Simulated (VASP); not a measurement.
# Core-hole spectrum of RaF2, part 2 of 3

What does the core hole do to the absorption edge in RaF2? The cell has space group Fm-3m. The start is a cell from a database of measured crystal structures.

VASP 6.6.1, plane waves and PAW; the level of theory is named at each step.

So far: Starting point; Supercell without a hole.

The database entry behind the starting cell is an old determination (1936), so it need not match the best structure at ambient conditions.

## Step 3: K edge, Wyckoff site F c, full hole

This step: supercell core-hole method, PBE, full hole; plane waves and PAW (F, Ra_sv, F) (VASP 6.6.1).

One core electron is taken from the first atom, which POSCAR lists as a species of its own, and NELECT stays that of the neutral valence shell, so the cell is charged against a background. NBANDS covers the range above the edge. The first density still holds the charge taken from the core, which is what the BRMIX lines of the log report.

File INCAR:

```
SYSTEM = RaF2
PREC = Accurate
ENCUT = 400
EDIFF = 1E-06
NELM = 100
ISMEAR = 0
SIGMA = 0.05
LREAL = Auto
ALGO = Normal
GGA = PE
NBANDS = 392
LWAVE = .FALSE.
LCHARG = .FALSE.
ICORELEVEL = 2
CLNT = 1
CLN = 1
CLL = 0
CLZ = 1
CH_LSPEC = .TRUE.
CH_NEDOS = 1500
CH_SIGMA = 0.5
NELECT = 192
```

File POSCAR:

```
RaF2
1.0
    0.0000000000      6.3680000000      6.3680000000
    6.3680000000      0.0000000000      6.3680000000
    6.3680000000      6.3680000000      0.0000000000
F Ra F
1 8 15
Direct
    0.3750000000      0.3750000000      0.3750000000
    0.0000000000      0.0000000000      0.0000000000
    0.0000000000      0.0000000000      0.5000000000
    0.0000000000      0.5000000000      0.0000000000
    0.0000000000      0.5000000000      0.5000000000
    0.5000000000      0.0000000000      0.0000000000
    0.5000000000      0.0000000000      0.5000000000
    0.5000000000      0.5000000000      0.0000000000
    0.5000000000      0.5000000000      0.5000000000
    0.3750000000      0.3750000000      0.8750000000
    0.3750000000      0.8750000000      0.3750000000
    0.3750000000      0.8750000000      0.8750000000
    0.8750000000      0.3750000000      0.3750000000
    0.8750000000      0.3750000000      0.8750000000
    0.8750000000      0.8750000000      0.3750000000
    0.8750000000      0.8750000000      0.8750000000
    0.1250000000      0.1250000000      0.1250000000
    0.1250000000      0.1250000000      0.6250000000
    0.1250000000      0.6250000000      0.1250000000
    0.1250000000      0.6250000000      0.6250000000
    0.6250000000      0.1250000000      0.1250000000
    0.6250000000      0.1250000000      0.6250000000
    0.6250000000      0.6250000000      0.1250000000
    0.6250000000      0.6250000000      0.6250000000
```

File KPOINTS:

```
Automatic mesh
0
Gamma
2 2 2
0 0 0
```

The projector-augmented-wave data sets are F, Ra_sv and F (PBE family, release 64).

The run is started by

```bash
$ mpirun -np 8 vasp_std
```

What it wrote:

```text
[banner, memory and clock lines left out]
running    8 mpi-ranks, on    1 nodes
 distrk:  each k-point on    8 cores,    1 groups
 distr:  one band on    1 cores,    8 groups

 POSCAR found type information on POSCAR F RaF
 POSCAR found :  3 types and      24 ions
 [... a notice as in an earlier step ...]

 LDA part: xc-table for (Slater+PW92), standard interpolation
 POSCAR, INCAR and KPOINTS ok, starting setup
 FFT: planning ... GRIDC
 FFT: planning ... GRID_SOFT
 FFT: planning ... GRID
 WAVECAR not read
 entering main loop
       N       E                     dE             d eps       ncg     rms          rms(c)
DAV:   1     0.100262274081E+04    0.10026E+04   -0.58897E+04  2352   0.367E+02
DAV:   2    -0.249558371538E+03   -0.12522E+04   -0.11658E+04  2552   0.133E+02
DAV:   3    -0.337225239419E+03   -0.87667E+02   -0.85600E+02  2752   0.356E+01
DAV:   5    -0.341062668046E+03   -0.62614E-01   -0.62605E-01  3224   0.731E-01BRMIX: very serious problems
 the old and the new charge density differ
 old charge density:   193.00000 new  191.99997
    0.336E+01
DAV:   6    -0.321266376238E+03    0.19796E+02   -0.17725E+01  2824   0.855E+00    0.148E+01
DAV:   7    -0.320586523930E+03    0.67985E+00   -0.28229E+00  2624   0.189E+00    0.189E+01
DAV:   8    -0.320600691720E+03   -0.14168E-01   -0.65416E-02  2976   0.237E-01    0.195E+01
DAV:   9    -0.320474597443E+03    0.12609E+00   -0.14114E-01  2728   0.660E-01    0.148E+01
DAV:  10    -0.320512435619E+03   -0.37838E-01   -0.13969E-01  2672   0.622E-01    0.104E+01
DAV:  11    -0.320537324139E+03   -0.24889E-01   -0.29990E-02  2688   0.241E-01    0.967E+00
DAV:  12    -0.320531435173E+03    0.58890E-02   -0.41420E-03  2552   0.888E-02    0.708E+00
DAV:  13    -0.320517152725E+03    0.14282E-01   -0.91311E-03  2560   0.139E-01    0.353E+00
DAV:  14    -0.320514464938E+03    0.26878E-02   -0.21459E-03  2800   0.519E-02    0.252E+00
DAV:  15    -0.320512690001E+03    0.17749E-02   -0.89853E-04  2824   0.364E-02    0.159E+00
DAV:  16    -0.320511851328E+03    0.83867E-03   -0.49151E-04  2936   0.297E-02    0.811E-01
DAV:  17    -0.320511669980E+03    0.18135E-03   -0.15865E-04  3112   0.121E-02    0.486E-01
DAV:  18    -0.320511620787E+03    0.49193E-04   -0.22420E-05  2904   0.527E-03    0.330E-01
DAV:  19    -0.320511593702E+03    0.27086E-04   -0.15989E-05  2856   0.445E-03    0.183E-01
DAV:  20    -0.320511580629E+03    0.13073E-04   -0.64054E-06  3088   0.357E-03    0.710E-02
DAV:  21    -0.320511579467E+03    0.11618E-05   -0.15869E-06  2320   0.806E-04    0.578E-02
DAV:  22    -0.320511577443E+03    0.20246E-05   -0.54516E-07  1936   0.123E-03    0.267E-02
DAV:  23    -0.320511576364E+03    0.10789E-05   -0.76928E-07  2232   0.100E-03    0.133E-03
DAV:  24    -0.320511576232E+03    0.13140E-06   -0.49148E-08  1296   0.259E-04
   1 F= -.32051158E+03 E0= -.32051158E+03  d E =-.108494E-30
 Starting Core_Hole_Spec
 Ending Core_Hole_Spec
```

It took 5.9 min on 8 MPI ranks of AMD EPYC 7R43, shared host; peak memory 1.7 GiB; 47 min of CPU time.

Parts of OUTCAR (step 3):

```text
NELECT = 192

 ion  position               nearest neighbor table
   1  0.375  0.375  0.375-   5 2.76   7 2.76   8 2.76   9 2.76
   2  0.000  0.000  0.000-  12 2.76  14 2.76  15 2.76  18 2.76  19 2.76  21 2.76  17 2.76  16 2.76

 Found      3 irreducible k-points:

   k-points           NKPTS =      3   k-points in BZ     NKDIM =      3   number of bands    NBANDS=    392

 the core state eigenenergies are
   1-  1s   -733.7954
   2-  1s-104171.2973  2s -19132.3214  2p -16108.6376  3s  -4738.4823  3p  -3889.6564
       3d  -3105.3605  4s  -1155.1954  4p   -877.6313  4d   -582.0483  4f   -262.5633
       5s   -232.4081  5p   -149.6109  5d    -59.2755
   3-  1s-104171.2973  2s -19132.3214  2p -16108.6376  3s  -4738.4823  3p  -3889.6564
       3d  -3105.3605  4s  -1155.1954  4p   -877.6313  4d   -582.0483  4f   -262.5633
       5s   -232.4081  5p   -149.6109  5d    -59.2755
   4-  1s-104171.2973  2s -19132.3214  2p -16108.6376  3s  -4738.4823  3p  -3889.6564
       3d  -3105.3605  4s  -1155.1954  4p   -877.6313  4d   -582.0483  4f   -262.5633
       5s   -232.4081  5p   -149.6109  5d    -59.2755
   5-  1s-104172.1727  2s -19133.1944  2p -16109.5109  3s  -4739.3533  3p  -3890.5274
       3d  -3106.2316  4s  -1156.0640  4p   -878.4995  4d   -582.9164  4f   -263.4313
       5s   -233.2720  5p   -150.4737  5d    -60.1361
   6-  1s-104171.2973  2s -19132.3214  2p -16108.6376  3s  -4738.4823  3p  -3889.6564
       3d  -3105.3605  4s  -1155.1954  4p   -877.6313  4d   -582.0483  4f   -262.5633
       5s   -232.4081  5p   -149.6109  5d    -59.2755
   7-  1s-104172.1727  2s -19133.1944  2p -16109.5109  3s  -4739.3533  3p  -3890.5274
       3d  -3106.2316  4s  -1156.0640  4p   -878.4995  4d   -582.9164  4f   -263.4313
       5s   -233.2720  5p   -150.4737  5d    -60.1361
   8-  1s-104172.1727  2s -19133.1944  2p -16109.5109  3s  -4739.3533  3p  -3890.5274
       3d  -3106.2316  4s  -1156.0640  4p   -878.4995  4d   -582.9164  4f   -263.4313
       5s   -233.2720  5p   -150.4737  5d    -60.1361
   9-  1s-104172.1727  2s -19133.1944  2p -16109.5109  3s  -4739.3533  3p  -3890.5274
       3d  -3106.2316  4s  -1156.0640  4p   -878.4995  4d   -582.9164  4f   -263.4313
       5s   -233.2720  5p   -150.4737  5d    -60.1361
  10-  1s   -651.8313
  11-  1s   -651.8313
  12-  1s   -651.8313
  13-  1s   -651.8313
  14-  1s   -651.8313
  15-  1s   -651.8313
  16-  1s   -651.5246
  17-  1s   -651.5280
  18-  1s   -652.0321
  19-  1s   -652.0321
  20-  1s   -652.0321
  21-  1s   -652.0321
  22-  1s   -652.0321
  23-  1s   -652.0321
  24-  1s   -652.2033

 E-fermi :  -0.2152

 k-point     1 :       0.0000    0.0000    0.0000
  band No.  band energies     occupation
    ...
     92      -0.9247      2.00000
     93      -0.9247      2.00000
     94      -0.6316      2.00000
     95      -0.6316      2.00000
     96      -0.6316      2.00000
     97       4.9221      0.00000
     98       6.1086      0.00000
     99       6.1086      0.00000
    100       6.1086      0.00000
    101       7.1500      0.00000
    ...

 k-point     2 :       0.5000    0.0000    0.0000
  band No.  band energies     occupation
    ...
     92      -0.9266      2.00000
     93      -0.9176      2.00000
     94      -0.7512      2.00000
     95      -0.6399      2.00000
     96      -0.6399      2.00000
     97       5.9119      0.00000
     98       6.2291      0.00000
     99       6.3939      0.00000
    100       6.3939      0.00000
    101       6.7307      0.00000
    ...

  Total      -20.7560162    -20.7560162    -20.7560162     -0.0000000      0.0000000      0.0000000
  in kB      -64.3895549    -64.3895549    -64.3895549     -0.0000000      0.0000000      0.0000000
  external PRESSURE =     -64.3895549 kB  Pullay stress =       0.0000000 kB

 POSITION                                       TOTAL-FORCE (eV/Angst)
 -----------------------------------------------------------------------------------
      4.77600      4.77600      4.77600        -0.000000      0.000000     -0.000000
      0.00000      0.00000      0.00000         0.004147      0.004147      0.004147
      3.18400      3.18400      0.00000        -0.004147     -0.004147      0.004147
      3.18400      0.00000      3.18400        -0.004147      0.004147     -0.004147
      6.36800      3.18400      3.18400         0.970993     -0.970993     -0.970993
      0.00000      3.18400      3.18400         0.004147     -0.004147     -0.004147
      3.18400      6.36800      3.18400        -0.970993      0.970993     -0.970993
      3.18400      3.18400      6.36800        -0.970993     -0.970993      0.970993
      6.36800      6.36800      6.36800         0.970993      0.970993      0.970993
      7.96000      7.96000      4.77600        -0.000000      0.000000      0.226600
      7.96000      4.77600      7.96000        -0.000000      0.226600     -0.000000
     11.14400      7.96000      7.96000        -0.226600      0.000000     -0.000000
      4.77600      7.96000      7.96000         0.226600      0.000000     -0.000000
      7.96000     11.14400      7.96000        -0.000000     -0.226600     -0.000000
      7.96000      7.96000     11.14400        -0.000000      0.000000     -0.226600
     11.14400     11.14400     11.14400        -0.000000      0.000000     -0.000000
      1.59200      1.59200      1.59200        -0.000000      0.000000     -0.000000
      4.77600      4.77600      1.59200        -0.000000      0.000000      0.541849
      4.77600      1.59200      4.77600        -0.000000      0.541849     -0.000000
      7.96000      4.77600      4.77600        -0.541849      0.000000     -0.000000
      1.59200      4.77600      4.77600         0.541849      0.000000     -0.000000
      4.77600      7.96000      4.77600        -0.000000     -0.541849     -0.000000
      4.77600      4.77600      7.96000        -0.000000      0.000000     -0.541849
      7.96000      7.96000      7.96000        -0.000000      0.000000     -0.000000
 -----------------------------------------------------------------------------------
    total drift:                                0.000000      0.000000      0.000000

  FREE ENERGIE OF THE ION-ELECTRON SYSTEM (eV)
  ---------------------------------------------------
  free  energy   TOTEN  =      -320.5115762323 eV

  energy  without entropy=     -320.5115762323  energy(sigma->0) =     -320.51157623

[... 7 parts as in an earlier step ...]

[... 1 further part left out ...]
```

Numbers from this step:

| Item | Value |
| --- | --- |
| free energy (TOTEN) | -320.5116 eV |
| Fermi energy | -0.2152 eV |

The imaginary dielectric function times 10^5, xx has structure finer than the step of the table below, so its rows give means over 2.5 eV, whole bins alone (the curve runs from 665 to 710 eV). Peaks (eV: height): 669.60: 3.36, 673.68: 4.87, 680.39: 1.66, 683.89: 2.91, 691.77: 3.80, 695.08: 3.41, 697.80: 2.26.

Smoothed further by a Gaussian, to a width of roughly 1 to 1.2 eV in all; heights scale with one over the cell volume; the energy axis is the program's own, and the fall at its high end is where NBANDS ends. Imaginary dielectric function times 10^5, xx against photon energy; means over each step:

| photon energy (eV) | imaginary dielectric function times 10^5, xx |
| --- | --- |
| 667.5 | 0.0686 |
| 670.0 | 2.05 |
| 672.5 | 3.62 |
| 675.0 | 1.93 |
| 677.5 | 0.916 |
| 680.0 | 1.12 |
| 682.5 | 1.47 |
| 685.0 | 1.74 |
| 687.5 | 0.749 |
| 690.0 | 2.46 |
| 692.5 | 3.31 |
| 695.0 | 2.67 |
| 697.5 | 1.73 |
| 700.0 | 0.144 |
| 702.5 | 0 |

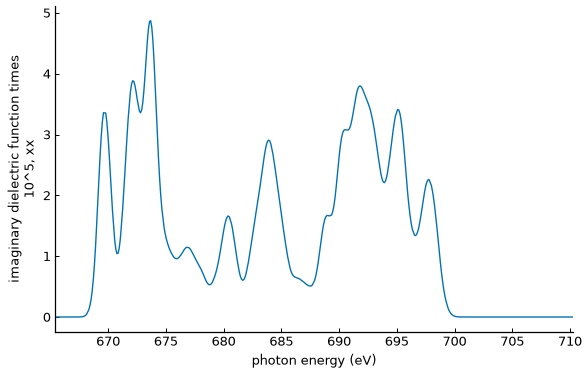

Imaginary dielectric function times 10^5, xx against photon energy.

The smoothed xx curve reaches a tenth of its top at about 669 eV.

(Part 2 of 3 ends here.)

[Lines on the potential files, build, host, timing and source positions are cut from VASP's logs without a mark.]

[Logs are printed without paths, hosts, clocks, repeated set-up lines and the standing remarks that a program may print on its own settings, such as how far it seeks lower states.]

[Hosts, paths, dates, database ids (printed as entryN), source tags and the programs' standing remarks are cut or masked in the printed files.]
